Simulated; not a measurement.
# AlAs (F-43m): modes against uniaxial strain along [001], part 3 of 3

Wanted: the shifts of the zone-centre modes of AlAs (F-43m) with strain.

DFT PBE, scalar-relativistic, plane waves, PAW; PAW set soft_1.

So far, highest optical mode at the zone centre (no LO-TO term) (cm⁻¹): step 4 (zone-centre response at rest) 345; step 6 (strain 4 %) 340.

### 8. Modes of this member: uniaxial strain of -4 % along [001]

The zone-centre modes follow for uniaxial strain of -4 % along [001], with the response to a field.

The input, input.yaml:

```yaml
crystal:
  lattice:
    - [0.0, 2.9029885275, 2.7494585099]
    - [2.9029885275, 0.0, 2.7494585099]
    - [2.9029885275, 2.9029885275, 0.0]
  atoms:
    - { symbol: Al, position: [0.0, 0.0, 0.0] }
    - { symbol: As, position: [0.75, 0.75, 0.75] }
kpoints:
  mp_grid: { grid: [12, 12, 12] }
hamiltonian:
  xc: pbe
  pseudopotentials: { kind: paw, paw: { folder: soft_1 } }
scf:
  occupations: { method: fixed }
output:
  eigenvalues: true
phonons:
  method: dfpt
  dielectric: true
  rigid_motions: translations
```

Command:

```console
> dft run input.yaml --threads 4 --pin off --max-ram 10240MiB --backend cpu --events-out ev --progress --plain --runs-dir out
```

Numbers of over 12 decimals in the logs are rounded to 6 here.

Log:

```text
[...]
Crystal: 2 atoms, lattice volume = 46.341 Å³
Basis set: ecut = 420 eV, 925 PW (Γ), exchange–correlation on 60×60×60 points (8 copies of the dense FFT grid, shifted against one another)
Bands: 13, of which v1, the nominal top of the filled ones, is band 9 counted from 1 (8 counted from 0)
Symmetry: 8 space group operations
k-points: 868 of 1728 (irreducible under 1 space group operation, time reversal used)
[...]
optical modes at Γ + LO–TO along q̂ = [1.0000, 0.0000, 0.0000]:
      ω (cm⁻¹)  modes    IR ((D/Å)²/amu)
[...]
optical modes at Γ + LO–TO along q̂ = [0.0000, 1.0000, 0.0000]:
      ω (cm⁻¹)  modes    IR ((D/Å)²/amu)
[...]
351.28      1             5.8526
        389.22      1             5.8526
  optical modes at Γ + LO–TO along q̂ = [0.0000, 0.0000, 1.0000]:
      ω (cm⁻¹)  modes    IR ((D/Å)²/amu)
        351.28      2            11.7052
        377.67      1             4.6476
[key lines of the parts left out:]
SCF converged after 8 iterations
Free energy (F): -5394.608103 eV
Fermi energy:    6.045554 eV
```

Run time: 2 min. Hardware: 4 threads of Arm Neoverse V2, shared host; peak memory 2 GiB.

Numbers from this step:

| Property | Result |
| --- | --- |
| sum-rule residual before enforcement | 1.17e-4 eV/Å² |
| miss of the charge sum rule | 1.71e-4 e |
| estimated error of the dielectric tensor | 0.02821 |
| estimated error of the Born charges | 0.01577 e |
| highest optical mode at the zone centre (no LO-TO term) | 351.3 cm⁻¹ |
| lowest optical zone-centre mode | 345.8 cm⁻¹ |
| mean high-frequency dielectric constant | 9.486 |
| largest Born charge (third of the trace) | 2.162 e |
| mean static dielectric constant | 11.54 |
| top of the zone-centre spectrum with the field | 389.2 cm⁻¹ |

Without the LO-TO term. Patterns of degenerate modes are one choice out of their space. Modes at Γ, with each element's share of the kinetic energy:

```tsv
mode	frequency (cm⁻¹)	symmetry	Al %	As %
1	0.0	acoustic	26	74
2	0.0	acoustic	26	74
3	0.0	acoustic	26	74
4	345.8	B2	74	26
5	351.3	E	74	26
6	351.3	E	74	26
```

Transverse modes. Lines of the infrared spectrum (strongest = 100):

```tsv
position (cm⁻¹)	label	relative intensity
346	B2	40
351	E	100
```

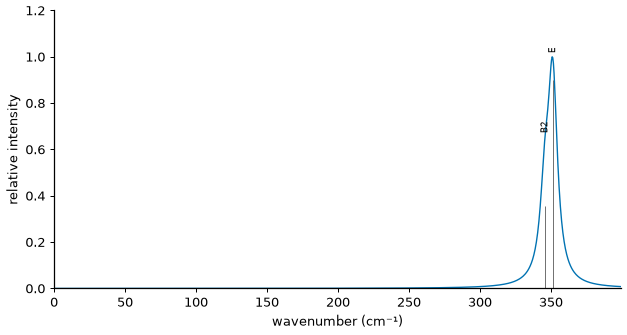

The infrared spectrum, broadened with Lorentzians of width 8 cm⁻¹; bars mark the lines.

Without the LO-TO term the lowest optical mode is real, 346 cm⁻¹, and the highest lies at 351.3 cm⁻¹.

The log warns of the k mesh: “the force constants stand on the 12×12×12 k-mesh, whose period is 13.25 times the interband length at k = (0.0000, 0.0000, 0.0000), direct gap 1.702 eV, under 14: take them and everything formed from them as unconverged”. So the frequencies of this run count as unconverged too.

### 9. All members side by side

The members are set side by side, also those not shown above.

Stress is positive in compression; energies are extrapolated to zero smearing, and E0 is that at rest; the axis is the direction of the strain; the edges not held and the atoms are relaxed in each cell. State of the crystal along the series:

```tsv
strain (%)	stress along the axis (GPa)	free strain along [100] (%)	free strain along [010] (%)	E - E0 (meV/atom)	gap on mesh (eV)	ε∞ along the axis	ε∞ across the axis, mean	ε0 along the axis	ε0 across the axis, mean	largest Born charge in size, a third of the trace (e)	top mode with the field, highest of q along x, y and z (cm⁻¹)
-4	2.633	1.361	1.361	8.132	1.161	9.287	9.586	11.08	11.77	2.162	389.2
-3	2.028	1.007	1.007	4.633	1.244	9.322	9.546	11.17	11.69	2.16	387.4
-2	1.387	0.6627	0.6627	2.085	1.329	9.368	9.517	11.28	11.63	2.159	385.5
-1	0.712	0.3277	0.3277	0.5284	1.416	9.425	9.5	11.41	11.59	2.16	383.4
0	0.006168	0	0	0	1.505	9.494	9.494	11.56	11.56	2.162	381.2
1	-0.7376	-0.3103	-0.3103	0.5328	1.469	9.574	9.5	11.73	11.55	2.166	381.4
2	-1.506	-0.615	-0.615	2.157	1.434	9.665	9.517	11.92	11.55	2.17	381.3
3	-2.3	-0.9091	-0.9091	4.899	1.398	9.767	9.545	12.12	11.57	2.176	381
4	-3.117	-1.192	-1.192	8.783	1.363	9.881	9.587	12.35	11.61	2.183	380.4
```

Without the LO-TO term; optical modes are counted from below at rest and tracked from member to member by their patterns, and modes that stay within 0.3 cm⁻¹ of each other stand once; labels, where given, are those at rest; the edges not held and the atoms are relaxed in each cell. Optical modes along the series:

```tsv
strain (%)	optical mode 1 T2, doublet (cm⁻¹)	optical mode 2 T2, singlet (cm⁻¹)
-4	351.3	345.8
-3	350.1	346.1
-2	348.6	346.2
-1	347.1	345.9
0	345.4	345.4
1	343.5	344.5
2	341.5	343.4
3	339.3	342
4	337	340.2
```

Value and slope at zero strain of a cubic (a lower polynomial where under five rows exist) through the rows within 2 % of rest. Slopes at rest:

```tsv
mode	frequency (cm⁻¹)	shift per percent of strain (cm⁻¹)	shift per GPa of compressive stress (cm⁻¹)
optical mode 1 T2, doublet	345.4	-1.81	2.49
optical mode 2 T2, singlet	345.4	-0.69	0.96
```

### 10. What came out

```json
{
 "members": "9",
 "highest optical mode at the zone centre (no LO-TO term), at rest": "345.4 cm⁻¹",
 "Young’s modulus along [001]": "72.5 GPa",
 "optical mode 1 T2, doublet, shift per percent": "-1.81 cm⁻¹",
 "optical mode 2 T2, singlet, shift per percent": "-0.69 cm⁻¹"
}
```

**Reading.** The stress changes by 0.73 GPa for each percent, a Young’s modulus of 73 GPa along [001]. For each percent the free edge responds with -0.32 %. The strain lowers the symmetry: the level at 345.4 cm⁻¹ splits, into 351.3 and 345.8 cm⁻¹ at -4 %. Within 2 % of rest optical mode 2 T2, singlet bends away from a straight line, so a single slope holds only near rest. The fastest shift in the table of slopes is -1.8 cm⁻¹ for each percent (optical mode 1 T2, doublet), or 2.5 cm⁻¹ for each GPa of compressive stress. For small strain, the measured shift of a line that Raman or infrared light can see, divided by its slope, estimates the stress, if the state of stress is of this kind. For infrared-active modes these slopes hold for the transverse lines; longitudinal ones carry the field and shift otherwise. With the field response the log warns that the k mesh is coarse for the force constants too, so the frequencies are to be taken as unconverged. These are harmonic frequencies at zero temperature: anharmonic shifts, linewidths and thermal expansion are left out. Only the zone centre was solved, so an instability at another wavevector cannot show here.

[Logs are printed without paths, hosts, clocks, repeated set-up lines and the standing remarks that a program may print on its own settings, such as how far it seeks lower states.]

[Hosts, paths, dates, database ids (printed as entryN), source tags and the programs' standing remarks are cut or masked in the printed files.]
